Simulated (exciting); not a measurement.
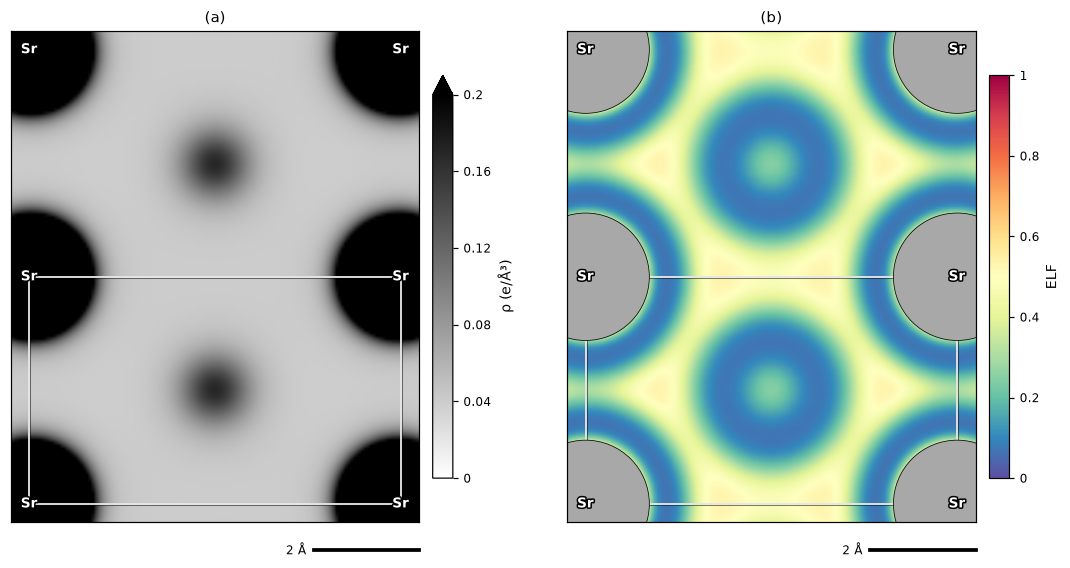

*Sr. (a) total electron density; (b) ELF on the (11̄0) plane of the conventional cell. Grey discs cover the atomic cores in the ELF map.*

Space group P6₃/mmc.

Theory: exciting, Kohn-Sham DFT of a periodic cell, PBEsol, all-electron LAPW+lo, shipped species files.

Q: Interpret the plot.

A: The plane passes through Sr nuclei. Sr–Sr (4.31 Å): ρ at the midpoint is about 0.04 e/Å³; the ELF is about 0.30 at the midpoint; no shared electron pair shows on this line. Between the atoms the lowest density in this plane is 0.04 e/Å³.

The PBEsol single point behind this (2 atoms in its input) took 7.5 min of wall time on one thread of Arm Neoverse V1. The command was `OMP_NUM_THREADS=1 exciting_smp`. The host was shared, so the time is rough.
